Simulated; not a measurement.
**AlB2FH2OS: one molecule under many settings**

Aim: run AlB2FH2OS under a spread of inputs, and see what each costs and gives.

Computed with an electronic-structure code, Gaussian basis. Level: the settings change from run to run.

## (1) The molecule

The geometry comes from an earlier relaxation with PBE0-D4 in a triple-zeta def2 set; it is a stationary point, not always the lowest conformer.

SMILES `[F][Al]1[BH]O[B]1S`, 8 atoms, charge 0, spin multiplicity 1.

Atoms are counted from 1 here; the program's logs count them from 0.

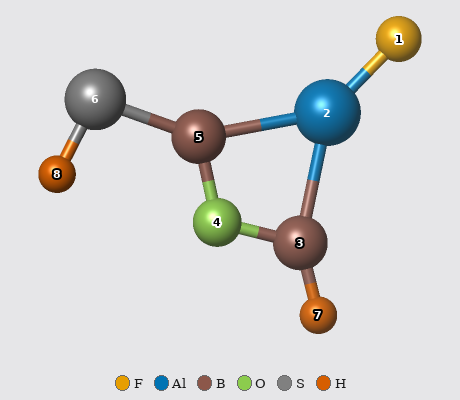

The structure; fluorine amber, aluminium blue, boron brown, oxygen green, sulfur grey, hydrogen orange; atoms are numbered from 1 in the order of the file.

## (2) wB97/def2-TZVPD

Options: multiplicity 3, atoms shaken by 0.03 Å.

The input, in.yaml:

```yaml
crystal:
  periodic: [false, false, false]
  atoms:
    - {symbol: F, position_ang: [-0.083267, 3.294282, -0.243165]}
    - {symbol: Al, position_ang: [0.167929, 1.694840, -0.024408]}
    - {symbol: B, position_ang: [1.472837, 0.056016, 0.444656]}
    - {symbol: O, position_ang: [0.487259, -0.812987, 0.102296]}
    - {symbol: B, position_ang: [-0.752956, -0.249073, -0.218044]}
    - {symbol: S, position_ang: [-2.205342, -1.217835, -0.545550]}
    - {symbol: H, position_ang: [2.577896, -0.338745, 0.775458]}
    - {symbol: H, position_ang: [-1.596374, -2.381355, -0.380954]}
basis:
  gaussian: {orbitals: def2-TZVPD}
magnetization: {spin_polarized: true, initial_magnetization: 2}
hamiltonian: {xc: {name: wB97}}
output: {forces: true}
```

Started as:

```
> dft run in.yaml --threads 4 --pin off --events-out ev --progress --plain --max-ram 10444MiB
```

Standard output, shortened:

```text
Functional definition: wB97
  name "wB97"
  cite "Chai & Head-Gordon, J. Chem. Phys. 128, 084106 (2008) doi:10.1063/1.2834918"
  cite "Becke, J. Chem. Phys. 107, 8554 (1997) doi:10.1063/1.475007"
[...]
  # The coefficients of nought are those of the uniform gas.
[...]
      + integral(e_c_pw_opposite_spin*poly(b97_u_opposite, 1, cos1, cos2, cos3, cos4))
1370 factors; their error is unknown
572 factors; integrals over basis functions are off by at most 4.8e-5 eV
[...]
mean field -23583.67273577 eV, -866.6839874521 hartree, gradient 1.7e-5 eV, S^2 2.009147; 2 other end points of the search recorded, 0 dependent functions left out
[...]
reference -23583.67271919 eV, -866.6839868427 hartree; 30, 28 occupied and 231, 233 virtual orbitals, 1370 factors
Total energy: -23583.67271919 eV, -866.6839868427 hartree
Atom 0 at    -0.083267     3.294282    -0.243165 Å, force     0.047483     0.684554     0.037685 eV/Å
Atom 1 at     0.167929     1.694840    -0.024408 Å, force    -0.348491    -0.036699    -0.138414 eV/Å
Atom 2 at     1.472837     0.056016     0.444656 Å, force     1.160209     0.205105     0.287093 eV/Å
Atom 3 at     0.487259    -0.812987     0.102296 Å, force    -1.881621    -2.192172    -0.500186 eV/Å
Atom 4 at    -0.752956    -0.249073    -0.218044 Å, force     1.356349     0.216008     0.399038 eV/Å
Atom 5 at    -2.205342    -1.217835    -0.545550 Å, force    -0.251928     0.631113    -0.101683 eV/Å
Atom 6 at     2.577896    -0.338745     0.775458 Å, force    -0.335803     0.912281    -0.058757 eV/Å
Atom 7 at    -1.596374    -2.381355    -0.380954 Å, force     0.253802    -0.420188     0.075223 eV/Å
Dipole moment:    -0.079116    -0.316304     0.020513 e Å
```

Wall time 27 s (4 threads of Arm Neoverse V1, shared host); peak memory 0.92 GiB.

Largest force 2.932 eV/Å, dipole 1.57 D, ⟨S²⟩ 2.009.

## (3) wB97X-V/6-31G*

This run has coordinates scaled by 1.05, high accuracy.

The input, in.yaml:

```yaml
crystal:
  periodic: [false, false, false]
  atoms:
    - {symbol: F, position_ang: [-0.065994, 3.459311, -0.200889]}
    - {symbol: Al, position_ang: [0.176177, 1.750996, -0.049102]}
    - {symbol: B, position_ang: [1.589305, 0.076921, 0.424889]}
    - {symbol: O, position_ang: [0.498725, -0.852745, 0.169116]}
    - {symbol: B, position_ang: [-0.792293, -0.248424, -0.217984]}
    - {symbol: S, position_ang: [-2.297713, -1.288238, -0.582836]}
    - {symbol: H, position_ang: [2.702162, -0.399100, 0.756483]}
    - {symbol: H, position_ang: [-1.713663, -2.558571, -0.358265]}
basis:
  gaussian: {orbitals: "6-31G*"}
hamiltonian: {xc: {name: wB97X-V}}
accuracy: high
output: {forces: true}
```

Launched as before.

Standard output, shortened:

```text
Functional definition: wB97X-V
  name "wB97X-V"
  cite "Mardirossian & Head-Gordon, Phys. Chem. Chem. Phys. 16, 9904 (2014) doi:10.1039/C3CP54374A"
  cite "Becke, J. Chem. Phys. 107, 8554 (1997) doi:10.1063/1.475007"
  cite "Vydrov & Van Voorhis, J. Chem. Phys. 133, 244103 (2010) doi:10.1063/1.3521275"
[...]
      + integral(e_c_pw_opposite_spin*poly(b97_u_opposite, cos0, cos1)) + vv10(b, c)
2134 factors; integrals over basis functions are off by at most 6.8e-9 eV
444 factors; integrals over basis functions are off by at most 2.2e-9 eV
[...]
mean field -23578.25877594 eV, -866.4850280979 hartree, gradient 5.4e-8 eV, S^2 0.000000; 0 other end points of the search recorded, 0 dependent functions left out
[...]
reference -23578.25877574 eV, -866.4850280908 hartree; 29, 29 occupied and 73, 73 virtual orbitals, 2134 factors
Total energy: -23578.25877574 eV, -866.4850280908 hartree
Atom 0 at    -0.065994     3.459311    -0.200889 Å, force     0.282662    -1.998789     0.177421 eV/Å
Atom 1 at     0.176177     1.750996    -0.049102 Å, force    -0.085644     0.409913    -0.044180 eV/Å
Atom 2 at     1.589305     0.076921     0.424889 Å, force    -1.187878    -0.893063    -0.284453 eV/Å
Atom 3 at     0.498725    -0.852745     0.169116 Å, force    -0.320016     1.723260    -0.173678 eV/Å
Atom 4 at    -0.792293    -0.248424    -0.217984 Å, force     1.132458    -0.527379     0.339557 eV/Å
Atom 5 at    -2.297713    -1.288238    -0.582836 Å, force     1.948240    -0.624522     0.569869 eV/Å
Atom 6 at     2.702162    -0.399100     0.756483 Å, force    -1.154674     0.459722    -0.342396 eV/Å
Atom 7 at    -1.713663    -2.558571    -0.358265 Å, force    -0.615149     1.450859    -0.242140 eV/Å
Dipole moment:     0.185503    -0.215580     0.062046 e Å
```

Run time: 31 s. Hardware: 4 threads of Arm Neoverse V1, shared host; peak memory 0.65 GiB.

Largest force 2.124 eV/Å, dipole 1.40 D.

## (4) revPBE/def2-SVP

Options: coordinates scaled by 1.05.

Edit in.yaml of step 3 so:

```diff
@@ -12,5 +12,3 @@
 basis:
-  gaussian: {orbitals: "6-31G*"}
-hamiltonian: {xc: {name: wB97X-V}}
-accuracy: high
-output: {forces: true}
+  gaussian: {orbitals: def2-SVP}
+hamiltonian: {xc: {name: revPBE}}
```

The command is unchanged.

Standard output:

```text
Functional definition: revPBE
  name "revPBE"
  cite "Zhang & Yang, Phys. Rev. Lett. 80, 890 (1998) doi:10.1103/PhysRevLett.80.890"
  cite "Perdew, Burke & Ernzerhof, Phys. Rev. Lett. 77, 3865 (1996) doi:10.1103/PhysRevLett.77.3865"
  parameter kappa = 1.245
  parameter beta = 0.06672455060314922
  exchange = pbe_x(kappa = kappa, mu = beta*pi^2/3)
  correlation = pbe_c(beta = beta)
1113 factors; their error is unknown
mean field evaluation 1: about -23561.5899 eV, gradient 5.9e1 eV
mean field evaluation 2: about -23496.9039 eV, gradient 1.7e2 eV
mean field evaluation 4: about -23568.1406 eV, gradient 1.9e1 eV
mean field evaluation 8: about -23568.7510 eV, gradient 2.1e-1 eV
mean field evaluation 16: about -23568.6901 eV, gradient 1.5e-4 eV
mean field -23568.69011757 eV, -866.1333863888 hartree, gradient 3.5e-5 eV, S^2 0.000000; 0 other end points of the search recorded, 0 dependent functions left out
reference -23568.69016716 eV, -866.1333882113 hartree; 29, 29 occupied and 73, 73 virtual orbitals, 1113 factors
Total energy: -23568.69016716 eV, -866.1333882113 hartree
```

It took 0.8 s on 4 threads of Arm Neoverse V1, shared host; peak memory 0.42 GiB.

## (5) wB97M-V/def2-mTZVPP

The input, in.yaml:

```yaml
crystal:
  periodic: [false, false, false]
  atoms:
    - {symbol: F, position_ang: [-0.062852, 3.294582, -0.191323]}
    - {symbol: Al, position_ang: [0.167788, 1.667615, -0.046764]}
    - {symbol: B, position_ang: [1.513623, 0.073258, 0.404656]}
    - {symbol: O, position_ang: [0.474976, -0.812138, 0.161063]}
    - {symbol: B, position_ang: [-0.754565, -0.236595, -0.207603]}
    - {symbol: S, position_ang: [-2.188298, -1.226893, -0.555082]}
    - {symbol: H, position_ang: [2.573488, -0.380095, 0.720460]}
    - {symbol: H, position_ang: [-1.632060, -2.436734, -0.341205]}
basis:
  gaussian: {orbitals: def2-mTZVPP}
hamiltonian: {xc: {name: wB97M-V}}
output: {forces: true}
```

Launched as before.

Standard output, shortened:

```text
Functional definition: wB97M-V
  name "wB97M-V"
  cite "Mardirossian & Head-Gordon, J. Chem. Phys. 144, 214110 (2016) doi:10.1063/1.4952647"
  cite "Becke, J. Chem. Phys. 107, 8554 (1997) doi:10.1063/1.475007"
  cite "Vydrov & Van Voorhis, J. Chem. Phys. 133, 244103 (2010) doi:10.1063/1.3521275"
  # Of w^i u^j: cxij and so on, Table III.
[...]
  gx(w, u) = 1 - cx + cx01*u + cx10*w
  gss(w, u) = css00 + css04*u^4 + css10*w + css20*w^2 + css43*w^4*u^3
  gos(w, u) = cos00 + cos10*w + (cos20 + cos21*u)*w^2 + (cos60 + cos61*u)*w^6
[...]
      + integral(e_c_pw_mod_opposite_spin*gos(b97_w_opposite, b97_u_opposite)) + vv10(b, c)
1249 factors; their error is unknown
324 factors; integrals over basis functions are off by at most 1.2e-5 eV
[...]
mean field -23584.59654841 eV, -866.7179369403 hartree, gradient 5.6e-5 eV, S^2 0.000000; 0 other end points of the search recorded, 0 dependent functions left out
[...]
reference -23584.59660384 eV, -866.7179389776 hartree; 29, 29 occupied and 116, 116 virtual orbitals, 1249 factors
Total energy: -23584.59660384 eV, -866.7179389776 hartree
Atom 0 at    -0.062852     3.294582    -0.191323 Å, force    -0.049609     0.356761    -0.031407 eV/Å
Atom 1 at     0.167788     1.667615    -0.046764 Å, force     0.072446    -0.415278     0.040584 eV/Å
Atom 2 at     1.513623     0.073258     0.404656 Å, force     0.203277     0.033521     0.054621 eV/Å
Atom 3 at     0.474976    -0.812138     0.161063 Å, force    -0.010122    -0.086373     0.001524 eV/Å
Atom 4 at    -0.754565    -0.236595    -0.207603 Å, force     0.068825     0.177939     0.010257 eV/Å
Atom 5 at    -2.188298    -1.226893    -0.555082 Å, force    -0.197810    -0.113658    -0.049110 eV/Å
Atom 6 at     2.573488    -0.380095     0.720460 Å, force    -0.117774     0.052662    -0.035242 eV/Å
Atom 7 at    -1.632060    -2.436734    -0.341205 Å, force     0.030766    -0.005574     0.008774 eV/Å
Dipole moment:     0.073781    -0.267121     0.033693 e Å
```

Run time: 7 s. Hardware: 4 threads of Arm Neoverse V1, shared host; peak memory 0.5 GiB.

Largest force 0.423 eV/Å, dipole 1.34 D.

## (6) HF/def2-TZVPD

This run has the search for lower states set to full.

Edit in.yaml of step 5 so:

```diff
@@ -12,4 +12,5 @@
 basis:
-  gaussian: {orbitals: def2-mTZVPP}
-hamiltonian: {xc: {name: wB97M-V}}
+  gaussian: {orbitals: def2-TZVPD}
+hamiltonian: {xc: {name: HF}}
+scf: {lower_state_search: full}
 output: {forces: true}
```

The command is unchanged.

Standard output, shortened:

```text
Functional definition: HF
  name "HF"
  cite "Fock, Z. Phys. 61, 126 (1930) doi:10.1007/BF01340294"
  parent pbe
[...]
1733 factors; their error is unknown
[...]
mean field -23525.02804575 eV, -864.5288348446 hartree, gradient 1.9e-5 eV, S^2 0.000000; 0 other end points of the search recorded, 0 dependent functions left out
[...]
reference -23525.02804575 eV, -864.5288348446 hartree; 29, 29 occupied and 232, 232 virtual orbitals, 1733 factors
Total energy: -23525.02804575 eV, -864.5288348446 hartree
Atom 0 at    -0.062852     3.294582    -0.191323 Å, force     0.099925    -0.651488     0.060019 eV/Å
Atom 1 at     0.167788     1.667615    -0.046764 Å, force    -0.095014     0.847365    -0.068433 eV/Å
Atom 2 at     1.513623     0.073258     0.404656 Å, force    -0.033241    -0.423132     0.011797 eV/Å
Atom 3 at     0.474976    -0.812138     0.161063 Å, force    -0.311482     0.459121    -0.108829 eV/Å
Atom 4 at    -0.754565    -0.236595    -0.207603 Å, force     0.827712    -0.050988     0.231562 eV/Å
Atom 5 at    -2.188298    -1.226893    -0.555082 Å, force    -0.091187    -0.684424     0.008681 eV/Å
Atom 6 at     2.573488    -0.380095     0.720460 Å, force    -0.145879     0.125760    -0.046655 eV/Å
Atom 7 at    -1.632060    -2.436734    -0.341205 Å, force    -0.250833     0.377787    -0.088142 eV/Å
Dipole moment:     0.145378    -0.194925     0.049927 e Å
```

It took 4 s on 4 threads of Arm Neoverse V1, shared host; peak memory 0.92 GiB.

Largest force 0.861 eV/Å, dipole 1.19 D.

[end of part 1 of 2]
